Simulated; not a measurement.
# Hf on the Mg site in MgF₂: how the atoms around it move

Hf on the Mg site in MgF₂, a crystal with space group P4₂/mnm: charge state −1, in a supercell of 72 atoms whose total spin moment was set to 1 μB. The atoms were relaxed with PBEsol.

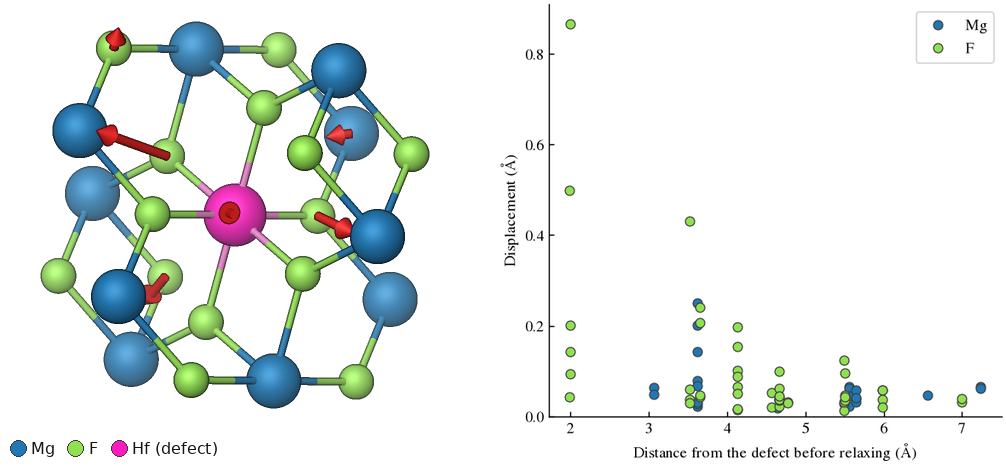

Left: the surroundings of the defect before relaxing, with arrows 2 times as long as the displacements. Right: how far each other atom moves.

The nearest neighbours of the Hf atom are six F. Their distance from it grows from 2.00 to 2.17 Å on average. They don't all do so alike: afterwards they lie between 2.04 and 2.33 Å away. Most of their motion is sideways. Hf itself leaves the site's centre by 0.32 Å. The largest displacement of another atom is 0.87 Å; beyond 4.6 Å, half the shortest distance between a defect and its periodic image, no atom moves by more than 0.13 Å.

Run time: 9.3 min on 4 threads of Arm Neoverse V1, shared host (relaxation of atoms, PBEsol, spin-polarised, HfMg23F48, 72 atoms, charge -1, k-mesh 1×1×1, cutoff 420 eV).
